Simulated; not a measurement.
## The substitutional impurity P_C in C (Fd-3m) at charge −1

Aim: the structure, spin and electronic states of P_C in C (Fd-3m) with charge −1. The model is a cell of 128 host atoms with 1 C taken out and 1 P put in.

Calculated with an electronic-structure code; plane-wave PAW DFT, PBEsol; relaxation and single points of a defect supercell at fixed charge in a uniform background.

## 1. The starting structure

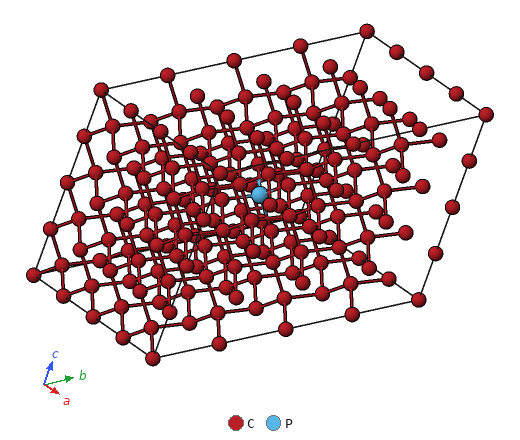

The starting structure, seen slightly off an axis (carbon red, phosphorus blue). Bonds to atoms that aren't drawn are left out. Some periodic images of atoms are drawn too.

The cell holds 128 atoms: 127 C and 1 P. Its edges and angles: a = 10.052 Å, b = 10.052 Å, c = 10.052 Å, α = 60.0°, β = 60.0°, γ = 60.0°. It derives from C (space group Fd-3m). Nearest the centre at fractional (0.500, 0.500, 0.500): P85 at 0.00 Å, C86 at 1.54 Å, C54 at 1.54 Å, C78 at 1.54 Å, C84 at 1.54 Å, C53 at 2.51 Å, C55 at 2.51 Å, C83 at 2.51 Å. The cell carries charge −1.

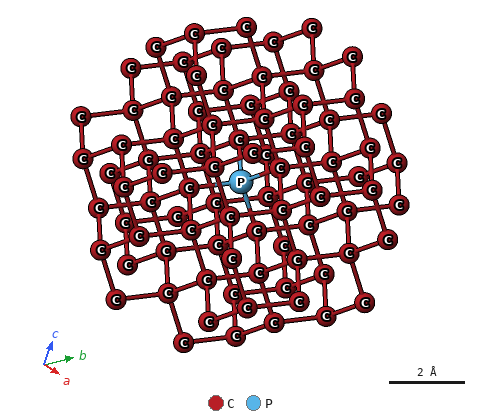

The atoms within 5 Å of the centre.

The host's dielectric constants go in as inputs: 5.87 for the electrons alone, 5.87 with the ions, from a response run on this crystal (DFPT, PBEsol) at that run's own cell.

The cell's shortest repeat is 10.1 Å.

The run is spin-polarised, with the moment locked to 2 μB.

## 2. Relaxation, PBEsol

Each atom starts 0.05 Å or so off its site in a random direction: a symmetric start keeps its symmetry, and would miss off-centre moves and Jahn–Teller distortions. Forces are taken at one point at (¼, ¼, ¼). The cell holds 1 electron more than the neutral one, with a uniform background that keeps it neutral on the whole. The moment is locked at 2 μB to get this spin state; other moments, where tried, are runs of their own.

qm1_M2.relax/input.yaml reads:

```yaml
crystal:
  lattice:
    - [0.0, 1.77688093, 1.77688093]
    - [1.77688093, 0.0, 1.77688093]
    - [1.77688093, 1.77688093, 0.0]
  atoms:
    - { symbol: C, position: [0.0, 0.0, 0.0] }
    - { symbol: C, position: [0.25, 0.25, 0.25] }
  supercell: [4, 4, 4]
  defects: [{ substitution: { at: 84, symbol: P } }]
total_charge: -1
basis:
  ecutwfc: 420
  xc_grid: 2
hamiltonian:
  xc: pbesol
  pseudopotentials: { kind: paw, paw: { folder: soft_1 }, xc_functional: pbe }
kpoints:
  mp_grid: { grid: [1, 1, 1], shift: [0.25, 0.25, 0.25] }
magnetization:
  spin_polarized: true
  initial_magnetization: 2
  spin_locking: { lock_magnetization: hard }
scf:
  occupations: { method: fixed }
  max_iter: 60
output:
  forces: true
  charged_corrections: { epsilon: 5.87, static_epsilon: 5.87 }
relax:
  f_tol: 0.02
  max_steps: 80
  random_displacement: { amplitude: 0.05, seed: 508 }
checkpoint:
  write: "../qm1_M2.relax.run"
  compress: false
  write_wavefunctions: true
  write_every: 100000
```

The run is started by

```bash
dft run input.yaml --threads 4 --pin off --max-ram 7536MiB --backend cpu --events-out ev --progress --plain --runs-dir out
```

Numbers of over 12 decimals in the logs are rounded to 6 here.

The log of the run:

```text
[... repeated set-up lines and file paths are left out, and long positions are rounded to six places ...]
Engine: dft, aarch64-unknown-linux-gnu
Pseudopotentials: kind: paw
Pseudopotential: C, paw, valence charge 4, recommended cutoff 420 eV (normal), soft_1/C.paw
Pseudopotential: P, paw, valence charge 5, recommended cutoff 420 eV (normal), soft_1/P.paw
Functional definition: PBEsol
  exchange = pbesol_x
  correlation = pbesol_c
Crystal: 128 atoms, lattice volume = 718.100 Å³
Basis set: ecut = 420 eV, 14163 PW (Γ), exchange–correlation on 144×144×144 points (8 copies of the dense FFT grid, shifted against one another)
Bands: 386, of which v1, the nominal top of the filled ones, is band 257 counted from 1 (256 counted from 0)
Symmetry: 1 space group operations
k-points: 1
Non-local potential: C, projectors of the file, l = 0: 2, l = 1: 2, l = 2: 1
Non-local potential: P, projectors of the file, l = 0: 2, l = 1: 2, l = 2: 1
PAW form: soft (Blöchl's): semilocal exchange-correlation on the pseudo side does not see the compensation charge
PAW frozen core: C, regenerated for the run's functional, and the local potential with it (the file was generated under x = pbe(κ = 0.804, μ = 0.219515), c = pbe(β = 0.066725))
PAW frozen core: P, regenerated for the run's functional, and the local potential with it (the file was generated under x = pbe(κ = 0.804, μ = 0.219515), c = pbe(β = 0.066725))
PAW one-centre angular grid: C, 110 points (default); XC on 64 Gauss nodes
PAW one-centre angular grid: P, 110 points (default); XC on 64 Gauss nodes
Initial density: superposition of atomic densities (chi_scale 0.1, normalization cell)
Starting moments: Σ|m| = 2 μB on 128 of 128 sites
Initial wavefunctions: pseudopotential atomic-orbital guess
Functional: x = pbesol(κ = 0.804, μ = 0.123457), c = pbesol(β = 0.046)
SCF iter   1: F=—  HF=-32067.364531 eV  |F-HF|=—  |Δ(HF+E_count)|=         —  Δρ=7.16e-2 (↑7.10e-2 ↓7.16e-2)  dr2=1.02e2  dr2_m=6.09e-2  M=2.000 μB ∫|m|=2.000 μB  β_m=0.30  ethr=3.10e-3  ⟨swp⟩=5.0  Hψ=2624  notcnv=0  defer=244
preconditioner: auto → Resta (q_TF=auto, 2.580 Å⁻¹)  ε∞=4.3  [insulator: Δε(μ)=0.175 eV  Ē_g=17.226 eV  n_scr=180 (ndim 8)  ℏωp=31.4 eV  f_vac=0.000  ε∞_Penn≈4.3]
spin=Collinear: Resta preconditioning applied to the charge; magnetization (m = ρ↑ − ρ↓) channel mixes plain (no charge-response kernel on spin).
SCF iter   2: F=—  HF=-32048.608394 eV  |F-HF|=—  |Δ(HF+E_count)|=    1.88e1  Δρ=5.17e-2 (↑5.12e-2 ↓5.17e-2)  dr2=5.38e1  dr2_m=2.36e-2  M=2.000 μB ∫|m|=2.001 μB  β_m=0.65  ethr=3.10e-3  ⟨swp⟩=3.0  Hψ=1313  notcnv=0  defer=247
SCF iter   3: F=—  HF=-32027.583519 eV  |F-HF|=—  |Δ(HF+E_count)|=    2.10e1  Δρ=3.92e-3 (↑3.92e-3 ↓3.91e-3)  dr2=2.40e-1  dr2_m=8.76e-4  M=2.000 μB ∫|m|=2.029 μB  β_m=0.72  ethr=3.10e-3  ⟨swp⟩=3.0  Hψ=1066  notcnv=0  defer=252
SCF iter   4: F=—  HF=-32027.693493 eV  |F-HF|=—  |Δ(HF+E_count)|=   1.10e-1  Δρ=1.58e-3 (↑1.58e-3 ↓1.55e-3)  dr2=3.65e-2  dr2_m=1.37e-4  M=2.000 μB ∫|m|=2.034 μB  β_m=0.83  ethr=4.68e-5  ⟨swp⟩=4.0  Hψ=1309  notcnv=0  defer=254
SCF iter   5: F=—  HF=-32027.717669 eV  |F-HF|=—  |Δ(HF+E_count)|=   2.42e-2  Δρ=2.63e-4 (↑2.63e-4 ↓2.12e-4)  dr2=2.72e-3  dr2_m=2.97e-5  M=2.000 μB ∫|m|=2.036 μB  β_m=0.80  ethr=7.09e-6  ⟨swp⟩=3.0  Hψ=883  notcnv=0  defer=254
SCF iter   6: F=—  HF=-32027.717157 eV  |F-HF|=—  |Δ(HF+E_count)|=   5.12e-4  Δρ=6.67e-5 (↑6.67e-5 ↓6.47e-5)  dr2=6.97e-5  dr2_m=7.51e-7  M=2.000 μB ∫|m|=2.037 μB  β_m=0.81  ethr=5.28e-7  ⟨swp⟩=3.0  Hψ=1336  notcnv=0  defer=254
SCF iter   7: F=-32027.717190 eV  HF=-32027.717187 eV  |F-HF|=2.13e-6  |Δ(HF+E_count)|=   3.04e-5  Δρ=1.97e-5 (↑1.97e-5 ↓1.86e-5)  dr2=4.88e-6  dr2_m=3.37e-8  M=2.000 μB ∫|m|=2.037 μB  ethr=1.95e-9  ⟨swp⟩=4.0  Hψ=1899  notcnv=0
SCF 1 converged in 7 iterations: F = -32027.717190 eV  dr2 = 4.88e-6
  greatest PAW one-centre occupation: 0.835 electrons in one spin orbital (limit 2), on the P atom at site 84 (counted from 0), in its partial waves of l = 0
relax step   1: F+E_penalty+E_count = -32027.71718952 eV  Δ(F+E_penalty+E_count) = +0.000e0 eV  max|allowed force component| = 8.383e0 eV/Å  Δτ_max = 0.0000 Å  (7 SCF iters, dr2 threshold 1.00e-5 eV, accepted)
[... the SCF cycles and remarks between the steps are left out from here to the last step ...]
relax step   2: F+E_penalty+E_count = -32035.68557501 eV  Δ(F+E_penalty+E_count) = -7.968e0 eV  max|allowed force component| = 3.953e0 eV/Å  Δτ_max = 0.0938 Å  (6 SCF iters, dr2 threshold 1.00e-4 eV, accepted)
relax step   3: F+E_penalty+E_count = -32037.95384662 eV  Δ(F+E_penalty+E_count) = -2.268e0 eV  max|allowed force component| = 1.349e0 eV/Å  Δτ_max = 0.1120 Å  (8 SCF iters, dr2 threshold 1.00e-4 eV, accepted)
relax step   4: F+E_penalty+E_count = -32037.95345751 eV  Δ(F+E_penalty+E_count) = +3.891e-4 eV  max|allowed force component| = 8.739e-1 eV/Å  Δτ_max = 0.0916 Å  (6 SCF iters, dr2 threshold 1.00e-4 eV, rejected (line search))
relax step   5: F+E_penalty+E_count = -32038.02705514 eV  Δ(F+E_penalty+E_count) = -7.321e-2 eV  max|allowed force component| = 2.480e-1 eV/Å  Δτ_max = 0.0450 Å  (8 SCF iters, accepted)
relax step   6: F+E_penalty+E_count = -32038.03184389 eV  Δ(F+E_penalty+E_count) = -4.789e-3 eV  max|allowed force component| = 1.432e-1 eV/Å  Δτ_max = 0.0153 Å  (6 SCF iters, dr2 threshold 3.84e-6 eV, accepted)
relax step   7: F+E_penalty+E_count = -32038.03381538 eV  Δ(F+E_penalty+E_count) = -1.971e-3 eV  max|allowed force component| = 1.127e-1 eV/Å  Δτ_max = 0.0037 Å  (5 SCF iters, dr2 threshold 1.28e-6 eV, accepted)
relax step   8: F+E_penalty+E_count = -32038.03561127 eV  Δ(F+E_penalty+E_count) = -1.796e-3 eV  max|allowed force component| = 8.062e-2 eV/Å  Δτ_max = 0.0074 Å  (6 SCF iters, dr2 threshold 4.24e-6 eV, accepted)
relax step   9: F+E_penalty+E_count = -32038.03595282 eV  Δ(F+E_penalty+E_count) = -3.415e-4 eV  max|allowed force component| = 3.018e-2 eV/Å  Δτ_max = 0.0030 Å  (5 SCF iters, dr2 threshold 3.33e-6 eV, accepted)
relax step  10: F+E_penalty+E_count = -32038.03606905 eV  Δ(F+E_penalty+E_count) = -1.162e-4 eV  max|allowed force component| = 6.628e-3 eV/Å  Δτ_max = 0.0017 Å  (6 SCF iters, accepted)
relax step  11: F+E_penalty+E_count = -32038.03607759 eV  Δ(F+E_penalty+E_count) = -8.543e-6 eV  max|allowed force component| = 7.523e-3 eV/Å  Δτ_max = 0.0005 Å  (5 SCF iters, accepted)
SCF iter   1: F=—  HF=-32038.036083 eV  |F-HF|=—  |Δ(HF+E_count)|=         —  Δρ=1.54e-5 (↑1.54e-5 ↓1.32e-5)  dr2=4.44e-6  dr2_m=2.25e-7  M=2.000 μB ∫|m|=2.034 μB  β_m=0.30  ethr=8.08e-9  ⟨swp⟩=4.5  Hψ=1456  notcnv=0  defer=242
SCF iter   2: F=—  HF=-32038.036082 eV  |F-HF|=—  |Δ(HF+E_count)|=   5.89e-7  Δρ=1.09e-5 (↑1.09e-5 ↓8.93e-6)  dr2=1.79e-6  dr2_m=1.33e-7  M=2.000 μB ∫|m|=2.034 μB  β_m=0.58  ethr=8.65e-10  ⟨swp⟩=1.5  Hψ=789  notcnv=0  defer=242
iter 3 did not close the SCF: its close was put off for a magnetic moment that had not settled (scf_convergence_deferred on its scf_iter line)
SCF iter   3: F=-32038.036082 eV  HF=-32038.036082 eV  |F-HF|=1.08e-8  |Δ(HF+E_count)|=   3.24e-7  Δρ=2.65e-6 (↑2.65e-6 ↓1.54e-6)  dr2=6.30e-8  dr2_m=1.28e-8  M=2.000 μB ∫|m|=2.034 μB  β_m=0.67  ethr=1.95e-11  ⟨swp⟩=3.0  Hψ=2349  notcnv=0
iter 4 did not close the SCF: its close was put off for a magnetic moment that had not settled (scf_convergence_deferred on its scf_iter line)
SCF iter   4: F=-32038.036082 eV  HF=-32038.036082 eV  |F-HF|=4.69e-10  |Δ(HF+E_count)|=   8.15e-9  Δρ=8.51e-7 (↑8.51e-7 ↓4.56e-7)  dr2=5.73e-9  dr2_m=1.54e-9  M=2.000 μB ∫|m|=2.034 μB  β_m=0.80  ethr=1.23e-11  ⟨swp⟩=2.0  Hψ=1808  notcnv=0
SCF iter   5: F=-32038.036082 eV  HF=-32038.036082 eV  |F-HF|=3.64e-12  |Δ(HF+E_count)|=   2.49e-9  Δρ=2.20e-7 (↑2.20e-7 ↓1.30e-7)  dr2=4.58e-10  dr2_m=8.07e-11  M=2.000 μB ∫|m|=2.034 μB  ethr=1.11e-12  ⟨swp⟩=1.0  Hψ=1826  notcnv=0
SCF 12 converged in 5 iterations: F = -32038.036082 eV  dr2 = 4.58e-10
relax step  12: F+E_penalty+E_count = -32038.03608214 eV  Δ(F+E_penalty+E_count) = -4.556e-6 eV  max|allowed force component| = 3.059e-3 eV/Å  Δτ_max = 0.0003 Å  (5 SCF iters, accepted)
NSCF: frozen V_eff on 1 k-points
the band table was solved once a step of the walk had ended and its energy, with any forces and stress, was formed, with the checks that follow a solve (3666 applications of the Hamiltonian). They found nothing against the state; [...]
SCF converged after 5 iterations
Magnetization: 2.0000 μB (258.0000 up, 256.0000 down)
Absolute magnetization: 2.0357 μB (∫|ρ↑−ρ↓|, with the PAW one-centre terms)
Spin contamination: 0.0013 ħ² per cell (⟨S²⟩ above its minimum at these occupations)
Per-site moments (μB) at R_I (Å): [(0.00239756, 0.632820), (0.00322922, 0.634309), (0.00188822, 0.633988), [... 125 left out ...]
Free energy (F): -32038.036082 eV
Harris-Foulkes:  -32038.036082 eV  (|F-HF|=3.64e-12)
Internal energy: -32038.036082 eV  (E = F + TS)
E sigma→0 (E₀):  -32038.036082 eV
Fermi energy:    17.826218 (↑ 17.826218, ↓ 13.467380) eV
--- Per-component energies (eV) ---
  E_band       = 2374.186216
  E_kinetic    = 11587.385552
  E_local      = -6935.360998  (includes V_loc(G=0)·N_el)
  E_nonlocal   = 2959.680438
  E_hartree    = 1666.764956
  E_xc         = -6127.511311
  E_vxc        = -7564.783251  (∫ρ·V_xc dr)
  E_paw        = -12750.997792  (= ΣΔE_a)
  E_vpaw       = -1006.268038  (= ΣTr[D̂ρ^β])
  E_aug_tail   = 0.002602  (compensation charges beyond the density's cutoff)
  E_ewald      = -22440.725386
  E_core_change = 2.725858  (= ΣΔE_core)
  E_smearing   = -0.000000  (= −TS)
  E_closure    = -0.000000  (closes the sum)
  E_deformation_potential = -21.976700  (in the stress; not in F)
  Σ components = -32038.036082   (vs F -32038.036082, Δ=0.00e0)
--- Forces (eV/Å), atoms counted from 1 ---
  atom   1  C      0.00005884     0.00003595    -0.00000961
  atom   2  C     -0.00004372     0.00005547     0.00015183
  [... 50 atoms left out ...]
  atom  53  C     -0.00002069    -0.00013849     0.00018833
  atom  54  C      0.00001437     0.00004928     0.00138234
  atom  55  C     -0.00023500    -0.00018433     0.00052290
  [... 5 atoms left out ...]
  atom  61  C     -0.00006829     0.00025567    -0.00007981
  [... 16 atoms left out ...]
  atom  78  C      0.00051016     0.00050029    -0.00144074
  atom  79  C     -0.00009023    -0.00013947    -0.00010180
  [... 4 atoms left out ...]
  atom  84  C      0.00305948    -0.00022407    -0.00017043
  atom  85  P     -0.00132422    -0.00069781     0.00211091
  atom  86  C      0.00048772    -0.00168608     0.00020310
  atom  87  C     -0.00022281    -0.00052192     0.00008946
  [... 41 atoms left out ...]
  max |Σ_I F_I| component: 4.02e-6 eV/Å
--- Charged-cell corrections in eV (Makov–Payne, q = -1.000 e, ε = 5.870) ---
  F (periodic)     = -32038.036082  (uncorrected; the corrections below are reported, never added to it)
  E_corr1          = +0.395605  (monopole, q²α_M/2εL)
  F Makov-Payne    = -32037.640477  (F + E_corr1; no measured alignment; for a localised charge, not one spread in a band: unchecked)
  no potential alignment in this run, which stands beside a crystal: run the host's input off dft write-host-input, and read the two finished runs by dft place-levels (neither reads a slab, a wire or a sheet, whose cell leaves a vacuum)
--- Band table (eV) ---
  k-point 0 ↑: bands = ["-7.9809", "-7.1087", "-6.5388", "-6.5361", [... 378 left out ...] "24.5905", "24.5938", "24.6180", "24.6249"]
  k-point 0 ↓: bands = ["-7.9509", "-7.0794", "-6.5134", "-6.5101", [... 378 left out ...] "24.6189", "24.6273", "24.6556", "24.6586"]
--- Relaxed structure (12 steps of the walk, 11 accepted, 0 SCFs on fresh bases) ---
  F+E_penalty+E_count = -32038.03608214 eV   max|allowed force component| = 3.059e-3 eV/Å
  atoms:
    - { symbol: C, position: [-0.000183, 0.000140, -0.000294] }
    - { symbol: C, position: [0.062190, 0.062854, 0.062421] }
    [... 50 atoms left out ...]
    - { symbol: C, position: [0.246734, 0.500547, 0.500115] }
    - { symbol: C, position: [0.293400, 0.569501, 0.569073] }
    - { symbol: C, position: [0.245274, 0.501168, 0.752867] }
    [... 5 atoms left out ...]
    - { symbol: C, position: [0.245274, 0.753297, 0.500737] }
    [... 16 atoms left out ...]
    - { symbol: C, position: [0.568185, 0.291656, 0.572212] }
    - { symbol: C, position: [0.500138, 0.243913, 0.755032] }
    [... 4 atoms left out ...]
    - { symbol: C, position: [0.568188, 0.572642, 0.291216] }
    - { symbol: P, position: [0.502648, 0.496070, 0.495639] }
    - { symbol: C, position: [0.567769, 0.568391, 0.567966] }
    - { symbol: C, position: [0.499743, 0.500766, 0.752530] }
    [... 41 atoms left out ...]
```

Wall time 5.1 min (4 threads of Arm Neoverse V2, shared host); peak memory 3.2 GiB; 20 min of CPU time.

Step by step:

```csv
step,energy less that of the first step (eV),largest force component (eV/Å)
1,0.0000,8.3827
2,-7.9684,3.9535
3,-10.2367,1.3491
4,-10.2363,0.8739
5,-10.3099,0.2480
6,-10.3147,0.1432
7,-10.3166,0.1127
8,-10.3184,0.0806
9,-10.3188,0.0302
10,-10.3189,0.0066
11,-10.3189,0.0075
12,-10.3189,0.0031
```

Relaxation step 4 was tried and not accepted.

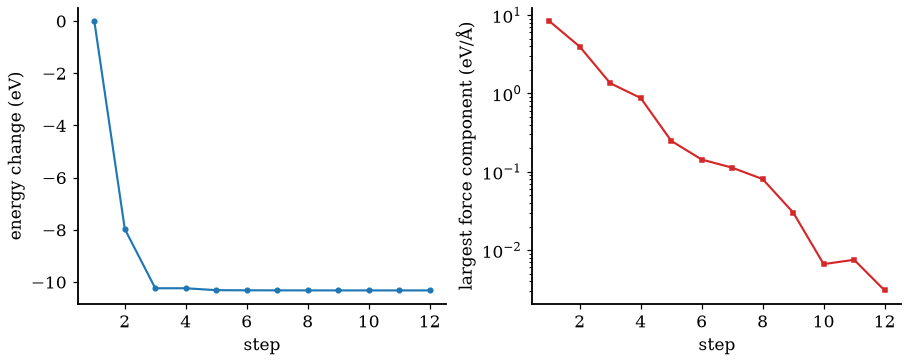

Energy and largest force along the relaxation.

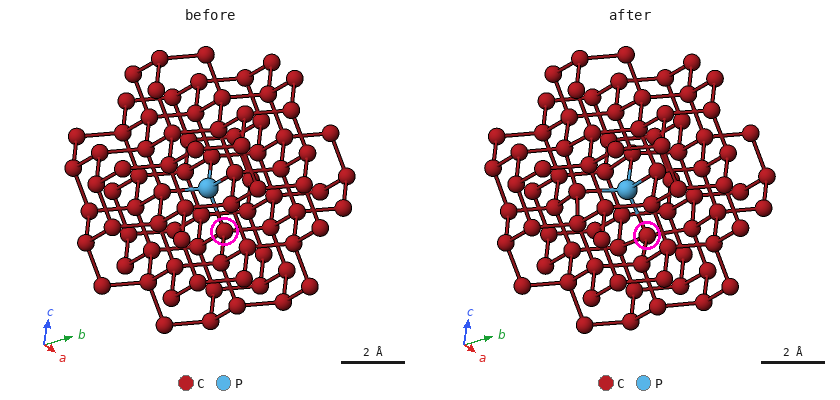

Before and after: the atoms that start within 5 Å of the centre. C84, which moves most, is ringed if it is among them.

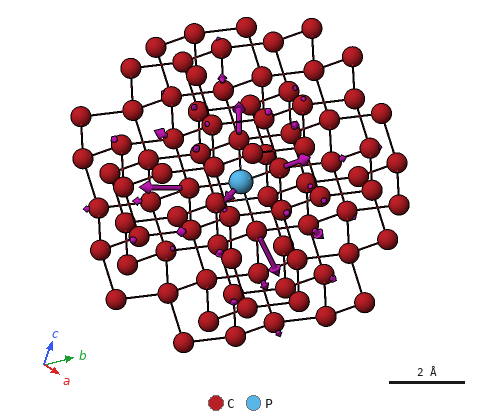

Displacements in the relaxation from the typed sites near the centre, exaggerated, the mean shift taken out; the longest in the cell stands for 0.18 Å.

The atoms that moved most (Å, from the sites as typed, ahead of the random displacement, the mean shift of all atoms taken out):

```csv
atom,dx,dy,dz,length
C84,-0.080,-0.108,0.113,0.175
C78,-0.080,0.113,-0.108,0.175
C54,0.095,-0.086,-0.086,0.154
C86,0.080,0.080,0.080,0.138
P85,-0.060,-0.009,-0.009,0.061
C91,-0.009,-0.042,0.040,0.059
C79,-0.009,0.040,-0.042,0.059
C115,-0.021,-0.016,0.033,0.042
```

The largest force component ends at 0.0031 eV/Å, within the tolerance of 0.02 eV/Å. The energy fell by 10.32 eV, counted from the randomly displaced start.

Neighbours of P85 at the end:

```csv
atom,distance (Å)
C78,1.679
C84,1.679
C54,1.719
C86,1.722
C77,2.498
C83,2.498
C109,2.515
C115,2.515
C53,2.528
C117,2.550
C79,2.571
C91,2.572
```

(Continued in part 2 of 2.)

[Logs are printed without paths, hosts, clocks, repeated set-up lines and the standing remarks that a program may print on its own settings, such as how far it seeks lower states.]

[Hosts, paths, dates, database ids (printed as entryN), source tags and the programs' standing remarks are cut or masked in the printed files.]

[A defect's name tells the site on which it was built; relaxed atoms can leave that site.]

[For some hosts the program warned that the k-mesh of the response run may be too coarse for force constants and the static dielectric constant; such warnings are not shown here.]
